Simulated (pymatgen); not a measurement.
# X-ray and neutron powder patterns of NaMgSO₄F

NaMgSO₄F in the monoclinic space group C2/c; a = 6.773 Å, b = 8.643 Å, c = 7.187 Å and β = 113.9° (computed by DFT). Both patterns were computed from this one structure by kinematic theory, for Mo Kα radiation (0.7107 Å) and neutrons of 1.909 Å (nuclear scattering alone). The axis d doesn’t depend on the wavelength, so lines of the same planes stand at the same place.

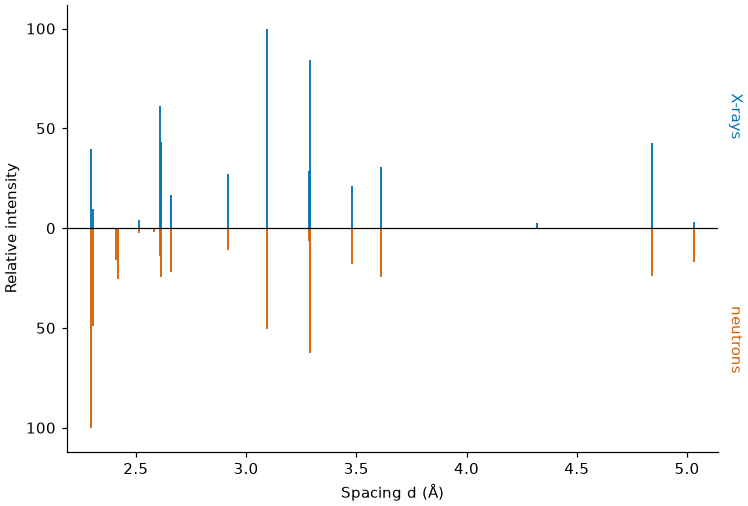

In the range that both cover, (200) (d = 3.095 Å) is the strongest line with X-rays and (131) (d = 2.296 Å) with neutrons. (131) goes from 40 % with X-rays to 100 % with neutrons. (200) goes from 100 % with X-rays to 50 % with neutrons. X-rays scatter from electrons, so S with 16 of them outweighs O with 8, and the atoms' scattering falls off towards small d. Neutrons scatter from nuclei, without such a fall-off, and with scattering lengths that have nothing to do with the number of electrons: 2.8 fm for S, 5.4 fm for Mg, 3.6 fm for Na, 5.7 fm for F and 5.8 fm for O. Both patterns are scaled to their strongest line in the range shown; lines under about 0.5 % are missing. Whether NaMgSO₄F takes this structure at room conditions isn't tested here.

Wall times of the underlying runs (pymatgen, NaMgSO4F), all on 1 thread of Arm Neoverse V2, shared host:

| run | wall time |
| --- | --- |
| X-ray powder pattern | 1.2 s |
| neutron powder pattern | 1.2 s |
